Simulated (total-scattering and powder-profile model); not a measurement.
# Ni₃Mo₂Si: G(r) from the crystal structure

Ni₃Mo₂Si (space group P6₃/mmc, No. 194), a = 4.726 Å and c = 7.469 Å (computed by DFT). G(r) = 4πr(ρ(r) − ρ₀) was simulated for X-rays from the atoms' positions and thermal motion, cut at Q = 18 Å⁻¹ as a measurement would be.

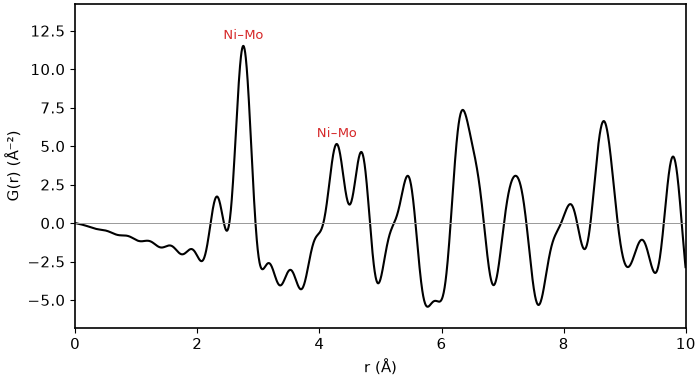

The first peak, at 2.32 Å, comes from Ni–Ni pairs: in the structure Ni has four Ni neighbours at 2.32 to 2.41 Å. Ni–Si pairs at 2.33 Å lie under the same peak or beside it. Next come Ni–Mo pairs at 2.73 Å, Mo–Mo pairs at 2.74 Å and Mo–Si pairs at 2.77 Å. Below the first distance there are no pairs, so G(r) falls along −4πρ₀r, here with ρ₀ = 0.083 atoms/Å³; the ripples on that line and between the peaks come from the cut at Q = 18 Å⁻¹. With X-rays a pair counts by the product of its electrons: Mo–Mo weighs 9.0 times as much as Si–Si.
